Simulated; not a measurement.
# Energy cuts through the bands of bilayer Bi₂TeSe₂

Two sheets of Bi₂TeSe₂, cut from the crystal (space group R3̄m), with relaxed atoms (a = 4.183 Å in the plane). On the left, the states along lines of the zone; on the right, cuts at fixed wave vector, each scaled to its own maximum. Taken from a PBEsol calculation by the program (a plane-wave cutoff of 420 eV and 6 × 6 × 1 k-points). Zero is the highest filled state on the path.

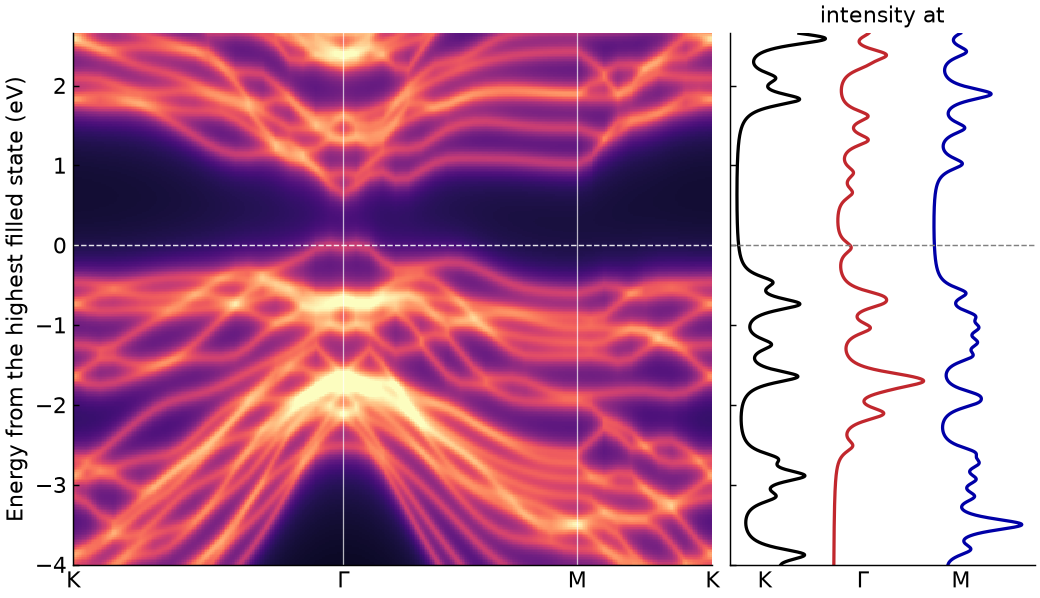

**At which energies does the curve at M peak, counting down from zero?** At −0.60, −0.90 and −1.03 eV (and deeper ones).

**Is this a metal or does it have a gap?** The highest filled state on the path lies between Γ and K, about 5 % of the way from Γ, the lowest empty one at Γ: an indirect gap of 0.66 eV, with 0.68 eV for the smallest vertical step, at Γ. The two differ so little that spin–orbit coupling, another lattice constant or another functional could make the gap direct.

For this picture levels are drawn 200 meV wide (full width at half height), and joined by number between the computed points, so a crossing can look like a narrow gap; bright means much weight. Kohn–Sham levels stand in for the energies that photoemission would measure, and matrix elements, which fade or hide some bands in a real spectrum, are left out. Photoemission itself sees only the part below zero. Gaps from this functional are too small as a rule. Spin–orbit coupling is left out. It splits the 6p states of Bi by over 1 eV, so the real states there look different.

The run (SCF, states at listed k-points and DOS, PBEsol, Bi2TeSe2, 10 atoms, k-mesh 6×6×1, cutoff 420 eV) took 37 s on 4 threads of Arm Neoverse V2, shared host.
